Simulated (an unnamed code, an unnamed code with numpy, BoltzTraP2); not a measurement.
## SrGaGeH: |S| of holes against n = N_ionised, fitted and tested on a withheld row

System: SrGaGeH, 1 Sr, 1 Ga, 1 Ge and 1 H in the cell, space group P3m1. Cell as run: a = 4.152, b = 4.152, c = 4.784 Å, angles 90.0, 90.0, 120.0°, 4 atoms. From the study “SrGaGeH: polar coupling, polarons and model mobilities”.

Method: DFT LDA, scalar-relativistic, plane waves, PAW (unnamed code). Settings shared by all rows: cutoff 420 eV. The relaxation-time mobilities include in-scattering, computed again from the inputs after a first pass without it. The continuum model cannot tell whether a carrier traps itself on a few atoms, as holes do in many halides and oxides. Two models stand side by side: the polaron model dresses the carrier and counts polar modes alone, while the relaxation-time model keeps the bare mass and adds acoustic and impurity scattering, so their mobilities need not agree. Hellwarth's formula also reads low where kT is well under the phonon energy, by about 3kT/2ħω. These are closed-form models on parabolic, isotropic bands, good for trends.

Parabolic valleys; elastic rates added, polar scattering with in-scattering (Rode's ladder).

Computed values, one withheld:

```
n = N_ionised (cm⁻³)  |S| of holes (μV/K)
            1.000e15                  835
            1.000e16                  641
            1.000e17                    ?
            1.000e18                  274
            1.000e19                  118
            1.000e20                   34
```

**Question.** Choose a law, fit it, and give the withheld |S| of holes (n = N_ionised = 1.000e17 cm⁻³).

**Law.** For a non-degenerate semiconductor the Seebeck coefficient moves by (k/e) ln 10 = 198 μV/K for each decade of carriers, a straight line in log10 n. Only rows with |S| over 200 μV/K (a picked bound, near the onset of degeneracy) and past any maximum of |S| are used. In symbols, S = c0 + c1 log10 n, with |S| of holes in μV/K.

**Fit.** Least squares on 3 rows: the means are 16.3333 for log10 n and 583.333 for the value; the sums about the means are Sxx = 4.66667 and Sxy = -870.333. So c1 = Sxy/Sxx = -186.5 and c0 = 583.333 − c1 × 16.3333 = 3629.5.

| n = N_ionised (cm⁻³) | log10 n | computed | fit | computed − fit |
| --- | --- | --- | --- | --- |
| 1.000e15 | 15 | 835 | 832.0 | 3.0 |
| 1.000e16 | 16 | 641 | 645.5 | -4.5 |
| 1.000e18 | 18 | 274 | 272.5 | 1.5 |

The slope is -186 μV/K a decade, 94 % of the non-degenerate 198.

**Prediction.** At n = N_ionised = 1.000e17 cm⁻³, log10 n = 17, so the law predicts 459.0 μV/K. The computed value is 455 μV/K, 4.0 below the prediction (0.9 % of it). The row lies between fitted rows, so this is an interpolation.

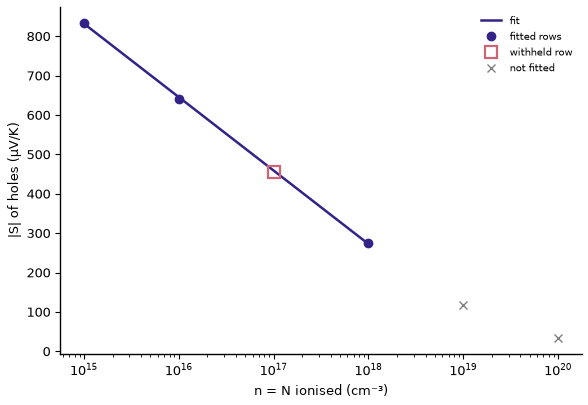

The rows, the fitted law and the withheld row.

Measured cost of this study's runs, whether or not they are used above (LDA, SrGaGeH, 4 atoms), all on 2 threads of Arm Neoverse V2, shared host:

| program | run | k-mesh | cutoff | dense mesh | runs | wall time |
| --- | --- | --- | --- | --- | --- | --- |
| unnamed code | SCF | 6×6×4 | 420 eV | – | 1 | 2.1 s |
| unnamed code | cell relaxation | 9×9×8 | 420 eV | – | 1 | 66 s |
| unnamed code | cell relaxation | 12×12×8 | 420 eV | – | 2 | 24 to 50 s each |
| unnamed code | SCF, dense-mesh levels and bands, from a saved state | 12×12×8 | 420 eV | 18×18×12 | 1 | 40 s |
| unnamed code | SCF and states at listed k-points, from a saved state | 12×12×8 | 420 eV | – | 1 | 25 s |
| BoltzTraP2 | BoltzTraP2 interpolation and integration | – | – | 18×18×12 | 1 | 5.9 s |
| unnamed code | relaxation of atoms and states at listed k-points | 9×9×6 | 420 eV | – | 6 | 27 to 61 s each |
| unnamed code | DFPT phonons | 12×12×8 | 420 eV | – | 1 | 7.2 min |

[Launcher and loader lines and one remark on files are left out of these logs.]

[Logs are printed without paths, hosts, clocks, repeated set-up lines and the standing remarks that a program may print on its own settings, such as how far it seeks lower states.]

[Hosts, paths, dates, database ids (printed as entryN), source tags and the programs' standing remarks are cut or masked in the printed files.]
